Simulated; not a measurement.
# Formation energy of H_i in Ca₃Al₂N₄

An H interstitial, placed behind an N atom, on its antibonding side (H_i) in Ca₃Al₂N₄ (C2/c), in a supercell of 72 atoms. The energies are PBEsol results of an electronic-structure code. Formation energies are given with chemical potentials of the pure elements. The solid line is the lowest formation energy, dotted lines continue each charge state, and the slope is the charge.

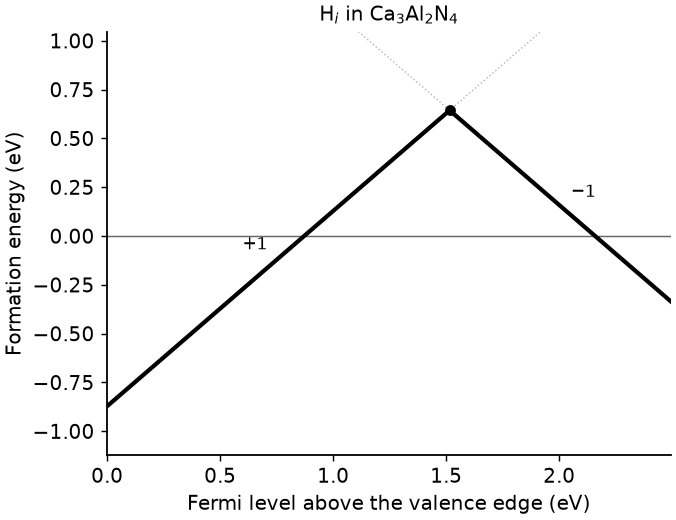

From the valence edge to the conduction edge the lowest charge state goes +1 → −1. The transition level is ε(+1/−1) = 1.52 eV, counted from the valence edge. 0 is never the lowest state: the defect goes from +1 straight to −1, which is called negative-U behaviour.

| charge state | formation energy at the valence edge (eV) | at the conduction edge (eV) |
| --- | --- | --- |
| +1 | −0.87 | 1.62 |
| 0 | 1.45 | 1.45 |
| −1 | 2.16 | −0.33 |

Charge states from +1 to −1 were run. Only this site was run; in some charge states another one may be lower. The corrections for finite cell size reach 0.14 eV. The gap of 2.49 eV is that of PBEsol, which is as a rule too small; with a hybrid functional levels can move by several tenths of an eV too. H is taken from the pure element. If one of its compounds is more stable under these conditions, the defect costs more, by the same amount in every charge state. The host's structure is taken as given; whether Ca₃Al₂N₄ has it at room conditions isn't tested.

Values given without a source come from calculations.

Wall times in the study that this comes from, which may hold more runs than are used here, all on 4 threads of Arm Neoverse V2, shared host:

| run | level | formula | atoms | charge | k-mesh | cutoff | runs | wall time |
| --- | --- | --- | --- | --- | --- | --- | --- | --- |
| cell relaxation | PBEsol | Ca3Al2N4 | 18 | 0 | 5×5×5 | 420 eV | 1 | 47 s |
| DFPT phonons | PBEsol | Ca3Al2N4 | 18 | 0 | 4×4×5 | 420 eV | 1 | 8.9 min |
| SCF | PBEsol | Ca3Al2N4 | 18 | 0 | 5×5×5 | 420 eV | 1 | 8 s |
| SCF | PBEsol | Ca3Al2N4 | 72 | 0 | 1×1×1 | 420 eV | 1 | 5.5 s |
| relaxation of atoms | PBEsol | Ca3Al2N4 | 72 | 0 | 1×1×1 | 420 eV | 2 | 15 to 54 s each |
| relaxation of atoms | PBEsol | Ca24Al16HN32 | 73 | -1 to +1 | 1×1×1 | 420 eV | 2 | 1.9 to 3.2 min each |
| relaxation of atoms | PBEsol, spin-polarised | Ca24Al16HN32 | 73 | 0 | 1×1×1 | 420 eV | 1 | 4.5 min |
| relaxation of atoms | PBEsol | Ca3Al2N4 | 36 | 0 | 1×1×2 | 420 eV | 1 | 7.3 s |
| SCF and bands | PBEsol | Ca3Al2N4 | 18 | 0 | 5×5×5 | 420 eV | 2 | 70 to 71 s each |
| SCF, from a saved state | PBEsol | Ca24Al16HN32 | 73 | -1 to +1 | 2×2×2 | 420 eV | 2 | 75 s each |
| SCF, from a saved state | PBEsol, spin-polarised | Ca24Al16HN32 | 73 | 0 | 2×2×2 | 420 eV | 2 | 2.9 min each |
| SCF and fields at the nuclei, from a saved state | PBEsol, spin-polarised | Ca24Al16HN32 | 73 | 0 | 2×2×2 | 420 eV | 1 | 2.9 min |
| SCF | PBEsol | Ca3Al2N4 | 36 | 0 | 2×2×4 | 420 eV | 1 | 20 s |
| place-levels (post-processing) | PBEsol | Ca24Al16HN32 | 73 | 0 | – | – | 1 | 0.3 s |

Each time is that of one step. Some steps read the files of earlier runs, which need not all be listed here.
